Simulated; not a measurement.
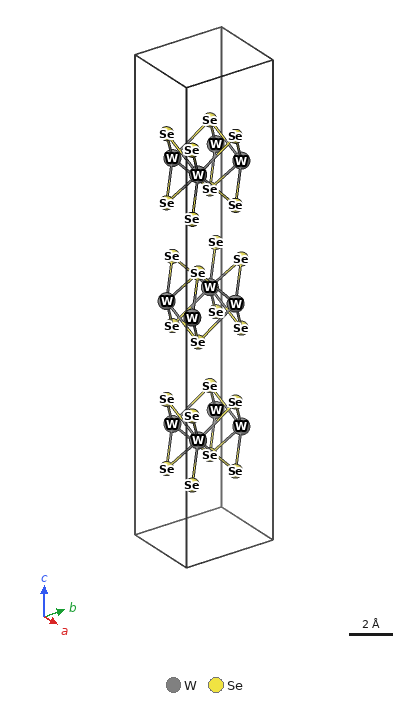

*The starting structure (ball-and-stick view of the 2 × 2 repeat of the cell, with the vacuum cut short, seen slightly off an axis). An atom can appear more than once, as a periodic image.*

# WSe$_{2}$: geometry relaxation (part 1 of 2)

The run: geometry relaxation of WSe$_{2}$ (P-6m2, 9 atoms in the cell). Method and program: DFT LDA, scalar-relativistic, plane waves, PAW, no spin polarisation.

The structure derives from a Materials Project entry.

### Input
```yaml
crystal:
  lattice:
    - [3.2491590902, 0.0, 0.0]
    - [-1.6245795451, 2.813854313, 0.0]
    - [0.0, 0.0, 28.5314745226]
  atoms:
    - { symbol: W, position: [0.6666666667, 0.3333333333, 0.0] }
    - { symbol: W, position: [0.3333333333, 0.6666666667, 0.7754701541] }
    - { symbol: W, position: [0.3333333333, 0.6666666667, 0.2245298459] }
    - { symbol: Se, position: [0.3333333333, 0.6666666667, 0.0584245749] }
    - { symbol: Se, position: [0.6666666667, 0.3333333333, 0.8339052968] }
    - { symbol: Se, position: [0.6666666667, 0.3333333333, 0.2828398803] }
    - { symbol: Se, position: [0.3333333333, 0.6666666667, 0.9415754251] }
    - { symbol: Se, position: [0.6666666667, 0.3333333333, 0.7171601197] }
    - { symbol: Se, position: [0.6666666667, 0.3333333333, 0.1660947032] }
basis:
  ecutwfc: 420
kpoints:
  mp_grid: { grid: [12, 12, 1] }
hamiltonian:
  xc: lda
scf:
  occupations: { method: gaussian, width: 0.02 }
output:
  forces: true
  stress: true
  eigenvalues: true
  write_density: true
  write_potential: true
  elf: true
  volumetric_format: npy
relax:
  adjacent_minimum: "off"
  f_tol: 0.005
  max_steps: 80
  cell: { stress_tol: 0.05 }
```

Hardware: 2 threads of AMD EPYC (Zen 3), 32 GiB of memory available, shared host.

Launch command:
```bash
dft run input.yaml --threads 2 --pin off --max-ram 5120MiB --backend cpu --events-out ev --progress --plain --runs-dir out
```

### Output
```
Engine: dft, x86_64-unknown-linux-gnu
Pseudopotentials: kind: paw
Pseudopotential: W, paw, valence charge 14, recommended cutoff 420 eV (normal), W.paw
Pseudopotential: Se, paw, valence charge 16, recommended cutoff 420 eV (normal), Se.paw
Functional definition: SPW92
  exchange = slater_x
  correlation = pw_c
Crystal: 9 atoms, lattice volume = 260.854 Å³
Basis set: ecut = 420 eV, 5195 PW (Γ)
Bands: 83, of which v1, the nominal top of the filled ones, is band 69 counted from 1 (68 counted from 0)
Symmetry: 12 space group operations
Space group: P-6m2 (ITA 187), of the structure as read, at distance tolerance 6.4e-5 Å
k-points: 19 of 144 (time reversal used)
Non-local potential: W, projectors of the file, l = 0: 3, l = 1: 2, l = 2: 2, l = 3: 1
Non-local potential: Se, projectors of the file, l = 0: 2, l = 1: 2, l = 2: 3, l = 3: 1
PAW form: soft (Blöchl's): semilocal exchange-correlation on the pseudo side does not see the compensation charge
PAW frozen core: W, regenerated for the run's functional, and the local potential with it (the file was generated under x = pbe(κ = 0.804, μ = 0.2195149727645171), c = pbe(β = 0.06672455060314922))
PAW frozen core: Se, regenerated for the run's functional, and the local potential with it (the file was generated under x = pbe(κ = 0.804, μ = 0.2195149727645171), c = pbe(β = 0.06672455060314922))
PAW one-centre angular grid: W, 590 points (default); XC on 64 Gauss nodes
PAW one-centre angular grid: Se, 590 points (default); XC on 64 Gauss nodes
Initial density: superposition of atomic densities (neutral atoms: chi_scale 0, normalization atom), corrected by the library's trained network
Initial wavefunctions: pseudopotential atomic-orbital guess
Functional: x = slater, c = lda
SCF iter   1: F=—  HF=-62694.451231 eV  |F-HF|=—  |Δ(HF+E_count)|=         —  Δρ=5.56e-3  dr2=1.15e-1  ethr=1.77e-3  ⟨swp⟩=7.7  Hψ=6016  notcnv=0  defer=6
preconditioner: auto → Resta (q_TF=auto, 2.454 Å⁻¹)  ε∞=4.6  [insulator: Δε(μ)=1.065 eV  Ē_g=8.854 eV  σ=0.020 eV  W_gap=1.00  n_scr=76 (ndim 8)  ℏωp=16.9 eV  f_vac=0.339  D(μ)=0.00/eV (n_scr^D=0)  ε∞_Penn≈4.6  vacuum switching on, ρ_ref=5.7e-3 e/Å³]
SCF iter   2: F=—  HF=-62694.439019 eV  |F-HF|=—  |Δ(HF+E_count)|=   1.22e-2  Δρ=3.16e-3  dr2=2.85e-2  ethr=8.33e-5  ⟨swp⟩=2.9  Hψ=2603  notcnv=0  defer=101
SCF iter   3: F=—  HF=-62694.437464 eV  |F-HF|=—  |Δ(HF+E_count)|=   1.56e-3  Δρ=1.78e-3  dr2=5.41e-3  ethr=2.07e-5  ⟨swp⟩=2.0  Hψ=1948  notcnv=0  defer=101
SCF iter   4: F=—  HF=-62694.437689 eV  |F-HF|=—  |Δ(HF+E_count)|=   2.25e-4  Δρ=8.02e-4  dr2=1.42e-3  ethr=3.92e-6  ⟨swp⟩=2.0  Hψ=1855  notcnv=0  defer=101
SCF iter   5: F=—  HF=-62694.437650 eV  |F-HF|=—  |Δ(HF+E_count)|=   3.89e-5  Δρ=2.06e-4  dr2=7.11e-5  ethr=1.03e-6  ⟨swp⟩=2.0  Hψ=1884  notcnv=0  defer=101
SCF iter   6: F=—  HF=-62694.437651 eV  |F-HF|=—  |Δ(HF+E_count)|=   8.07e-7  Δρ=5.07e-5  dr2=1.17e-5  ethr=5.15e-8  ⟨swp⟩=2.9  Hψ=3158  notcnv=0  defer=101
SCF iter   7: F=—  HF=-62694.437651 eV  |F-HF|=—  |Δ(HF+E_count)|=   4.04e-7  Δρ=1.49e-5  dr2=1.38e-6  ethr=8.50e-9  ⟨swp⟩=2.0  Hψ=2564  notcnv=0  defer=101
SCF iter   8: F=—  HF=-62694.437651 eV  |F-HF|=—  |Δ(HF+E_count)|=   1.81e-7  Δρ=8.08e-6  dr2=5.97e-7  ethr=1.00e-9  ⟨swp⟩=2.0  Hψ=1925  notcnv=0  defer=101
iter 9 did not close the SCF: its close was put off until two iterations running show no level that it waits for move by more than its bar (scf_convergence_deferred on its scf_iter line)
SCF iter   9: F=-62694.437651 eV  HF=-62694.437651 eV  |F-HF|=3.68e-8  |Δ(HF+E_count)|=   1.30e-9  Δρ=3.19e-6  dr2=7.97e-8  ethr=7.25e-11  ⟨swp⟩=17.2  Hψ=12976  notcnv=0
iter 10 did not close the SCF: its close was put off until two iterations running show no level that it waits for move by more than its bar (scf_convergence_deferred on its scf_iter line)
SCF iter  10: F=-62694.437651 eV  HF=-62694.437651 eV  |F-HF|=3.94e-9  |Δ(HF+E_count)|=   7.79e-9  Δρ=9.19e-7  dr2=5.77e-9  ethr=5.78e-11  ⟨swp⟩=8.6  Hψ=10332  notcnv=0
SCF iter  11: F=-62694.437651 eV  HF=-62694.437651 eV  |F-HF|=6.62e-10  |Δ(HF+E_count)|=   4.78e-9  Δρ=3.00e-7  dr2=1.37e-9  ethr=4.18e-12  ⟨swp⟩=7.2  Hψ=9562  notcnv=0
SCF 1 converged in 11 iterations: F = -62694.437651 eV  dr2 = 1.37e-9
  greatest PAW one-centre occupation: 1.000 electrons in one spin orbital (limit 2), on the W atom at site 2 (counted from 0), in its partial waves of l = 0
relax step   1: F+E_penalty+E_count = -62694.43765089 eV  Δ(F+E_penalty+E_count) = +0.000e0 eV  max|allowed force component| = 4.195e-3 eV/Å  Δτ_max = 0.0000 Å  P = +0.006 GPa  Ω = 260.854 Å³  (11 SCF iters, dr2 threshold 1.00e-7 eV, accepted)
Initial density: handed on by an earlier stage of this run
Initial wavefunctions: pseudopotential atomic-orbital guess (no wavefunctions were taken with the density)
iter 1 solved again at ethr=9.59e-8 eV; its pass at ethr=3.10e-3 eV (dr2=1.32e-4 eV) is discarded
SCF iter   1: F=—  HF=-62694.437656 eV  |F-HF|=—  |Δ(HF+E_count)|=         —  Δρ=1.15e-6  dr2=6.19e-9  ethr=9.59e-8  ⟨swp⟩=5.2  Hψ=11099  notcnv=0
eigensolver tolerance schedule: the retry pair's looser diagonalisation over-reported the residual by 21378.62 of it (diagonalisation noise at 1.95 of the residual, at the tolerance the schedule requests for it); recorded, not acted on — ethr = c·dr2/N_el stays at c = 1.0e-1
preconditioner: auto → Resta (q_TF=auto, 2.454 Å⁻¹)  ε∞=4.6  [insulator: Δε(μ)=1.099 eV  Ē_g=8.875 eV  σ=0.020 eV  W_gap=1.00  n_scr=76 (ndim 8)  ℏωp=16.9 eV  f_vac=0.336  D(μ)=0.00/eV (n_scr^D=0)  ε∞_Penn≈4.6  vacuum switching on, ρ_ref=5.7e-3 e/Å³]
SCF iter   2: F=—  HF=-62694.437651 eV  |F-HF|=—  |Δ(HF+E_count)|=   5.45e-6  Δρ=5.67e-7  dr2=3.79e-9  ethr=4.49e-12  ⟨swp⟩=4.8  Hψ=4851  notcnv=0
SCF iter   3: F=—  HF=-62694.437651 eV  |F-HF|=—  |Δ(HF+E_count)|=  5.53e-10  Δρ=3.86e-7  dr2=1.19e-9  ethr=2.74e-12  ⟨swp⟩=1.1  Hψ=1587  notcnv=0
SCF iter   4: F=—  HF=-62694.437651 eV  |F-HF|=—  |Δ(HF+E_count)|=  1.09e-10  Δρ=1.82e-7  dr2=4.37e-10  ethr=1.00e-12  ⟨swp⟩=2.0  Hψ=1834  notcnv=0
SCF iter   5: F=-62694.437651 eV  HF=-62694.437651 eV  |F-HF|=3.64e-11  |Δ(HF+E_count)|=  6.55e-11  Δρ=9.86e-8  dr2=5.02e-11  ethr=1.00e-12  ⟨swp⟩=8.2  Hψ=9318  notcnv=0
SCF 2 converged in 5 iterations: F = -62694.437651 eV  dr2 = 5.02e-11
  greatest PAW one-centre occupation: 1.000 electrons in one spin orbital (limit 2), on the W atom at site 1 (counted from 0), in its partial waves of l = 0
relax step   2: F+E_penalty+E_count = -62694.43765089 eV  Δ(F+E_penalty+E_count) = -9.677e-10 eV  max|allowed force component| = 4.195e-3 eV/Å  Δτ_max = 0.0000 Å  P = +0.006 GPa  Ω = 260.854 Å³  stress off target by 1.31e-2 GPa  SCF on the basis re-selected at this cell (its energy is not comparable with the rows above)  (5 SCF iters)
```

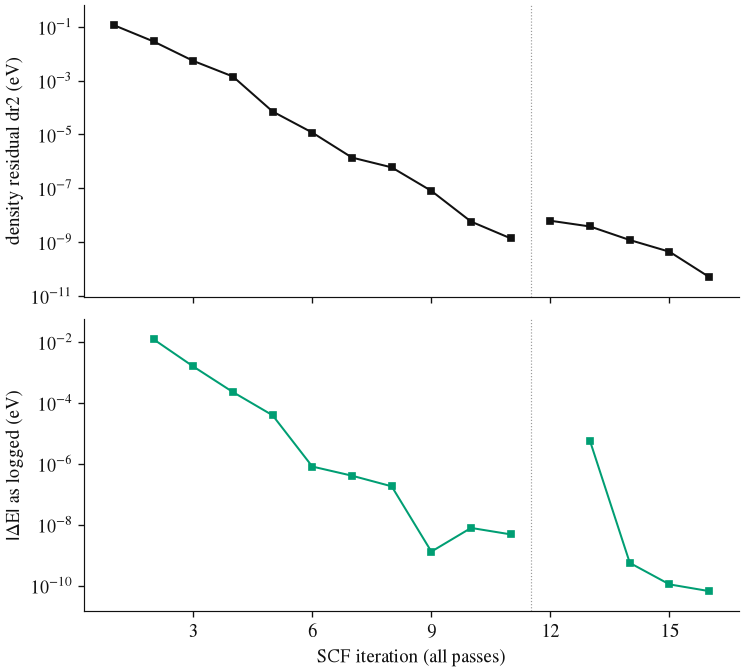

*Convergence of the self-consistent field: density residual dr2 and size of the energy change against the SCF iteration. The dotted lines part the SCF passes of the relaxation: geometry steps, rejected trials and re-solves on a re-selected basis.*

The passes take 11 and 5 iterations.

```
basis re-selected at this cell: Δ(F+E_penalty+E_count) = -9.677e-10 eV, ΔP = +0.000 GPa vs the last step (what re-selecting the basis moved, of the pressure what is left beyond the Pulay correction that the steps carried, after the strain that the cell walked since its last selection, with what the two solves' SCF thresholds leave and, on support functions, any second-order correction that the steps lacked; it is no measure of the basis error at this ecutwfc). This SCF's stress stands 1.31e-2 GPa from its target on what of the cell is left free (relax.cell.stress_tol is 5.00e-2 GPa) and its largest allowed force component is 4.19e-3 eV/Å (relax.f_tol is 5.00e-3 eV/Å): within both
WARN: The output density's exchange-correlation potential varies sharply where the density is thin. Do not read a vacuum level from v_tot or v_xc, or from such a field of the output density. On a cell that repeats whose density bears no net charge and no dipole along the vacuum's axis use v_es (v_loc + v_h of the components); under efield.dipole_correction with no amplitude use v_es + v_field, which holds any external_charges[].barrier, or the levels of the report's work_function block, which leave it out; under a non-zero efield.amplitude the vacuum is tilted and has no level; on a cell that repeats and bears such a dipole with no correction it is tilted too, and efield.dipole_correction with no amplitude gives each side of its ramp a level where efield: is served; in a cell that repeats whose density bears a net charge (total_charge, or a fill off its count) it is curved and has none; of a slab under crystal.periodic whose density bears no net charge use v_es, which has a level on each side, short of where the two are joined; of another it falls or rises all the way out and has none; of a slab beside external_charges read slab_vacuum_level instead, which it has where they leave it neutral. The grid or the basis barely resolves most such structure, and the values can differ between equally converged runs; as a rule a tighter scf.convergence.dr2_threshold does not remove it. Where the density itself ripples (under the LDA too) a higher basis.ecutwfc lessens it. The files hold the spikes' plane waves up to the density's cutoff. Files: v_tot_of_output_density and the like, and their columns of v_z.tsv (output.write_potential); v_xc_of_output_density and the like, and their columns of v_comp_z.tsv (output.write_potential_components). Measured: with its Gaussian average of σ = 0.25 Å subtracted twice, the exchange-correlation potential is over 0.1 eV at 398 of the grid points where the equally averaged density (valence and model cores) is under 1e-3 e/Å³, and 0.273 eV at the most among them, at an averaged density of 8.7e-6 e/Å³. The input density's (outcome.potential() and, of a run that writes arrays, v_tot and v_xc) is over 0.1 eV, so measured, at 398 points of its own thin density, 0.273 eV at the most. See output.write_potential in the manual, Limitations
SCF converged after 5 iterations
Free energy (F): -62694.437651 eV
Harris-Foulkes:  -62694.437651 eV  (|F-HF|=3.64e-11)
Internal energy: -62694.437651 eV  (E = F + TS)
E sigma→0 (E₀):  -62694.437651 eV
Fermi energy:    7.787795 eV
--- Per-component energies (eV) ---
  E_band       = -3313.409228
  E_kinetic    = 2080.240180
  E_local      = -121066.337591  (includes V_loc(G=0)·N_el)
  E_nonlocal   = -3512.424744
  E_hartree    = 59806.958678
  E_xc         = -1423.183000
  E_vxc        = -1316.202900  (∫ρ·V_xc dr)
  E_paw        = -35892.447076  (= ΣΔE_a)
  E_vpaw       = 887.402278  (= ΣTr[D̂ρ^β])
  E_aug_tail   = -0.003899  (compensation charges beyond the density's cutoff)
  E_ewald      = 37298.606170
  E_core_change = 14.153632  (= ΣΔE_core)
  E_smearing   = -0.000000  (= −TS)
  E_closure    = 0.000000  (closes the sum)
  Σ components = -62694.437651   (vs F -62694.437651, Δ=0.00e0)
--- Forces (eV/Å), atoms counted from 1 ---
  atom   1  W      0.00000000    -0.00000000    -0.00000000
  atom   2  W      0.00000000     0.00000000    -0.00154839
  atom   3  W      0.00000000     0.00000000     0.00154839
  atom   4  Se     0.00000000     0.00000000     0.00221080
  atom   5  Se     0.00000000    -0.00000000     0.00419453
  atom   6  Se     0.00000000    -0.00000000     0.00251213
  atom   7  Se     0.00000000     0.00000000    -0.00221080
  atom   8  Se     0.00000000    -0.00000000    -0.00251213
  atom   9  Se     0.00000000    -0.00000000    -0.00419453
  max |Σ_I F_I| component: 2.31e-18 eV/Å
```

Run time: the LDA cell relaxation behind this (9 atoms in its input) took 1.8 min of wall time on 2 threads of AMD EPYC 7R43 (Zen 3). The machine was shared, and the program was a development build.
